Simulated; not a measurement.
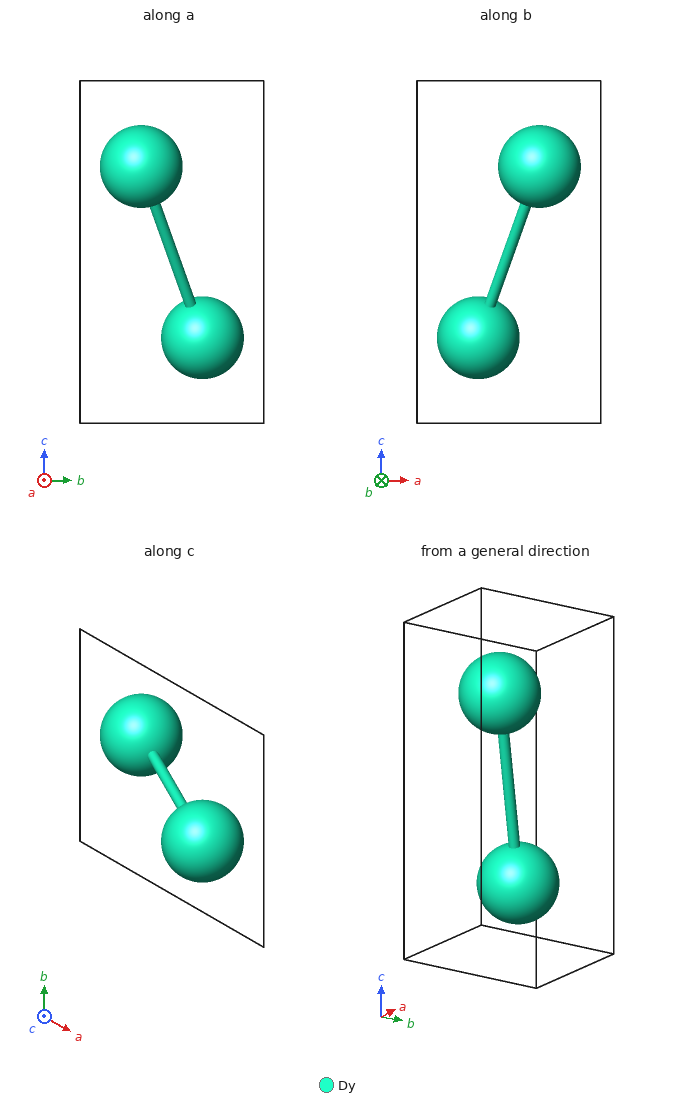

The crystal in a ball-and-stick representation, seen along the a axis, along the b axis, along the c axis and from a general direction. The lines enclose the conventional unit cell; boundary atoms appear with their images.

Treated as bonds: Dy–Dy up to 4.09 Å (cut-off distances).

### Determine the atoms per cell.

2 (dysprosium), counting shared atoms by their share.

### To which lattice type does it belong?

Primitive hexagonal.

### Identify the space group.

P6_3/mmc (No. 194), with Dy on 2c.

### What extended units do the bonds make?

The bonds build a three-dimensional framework.

The cell started as a structure as deposited in the Crystallography Open Database. Earlier steps of the study may have refined or changed the cell and positions. It went into a calculation with the program.

The RPBE equation of state behind this (2 atoms in its input) took 4.3 min of wall time on 4 threads (processor not recorded). The program was a development build.
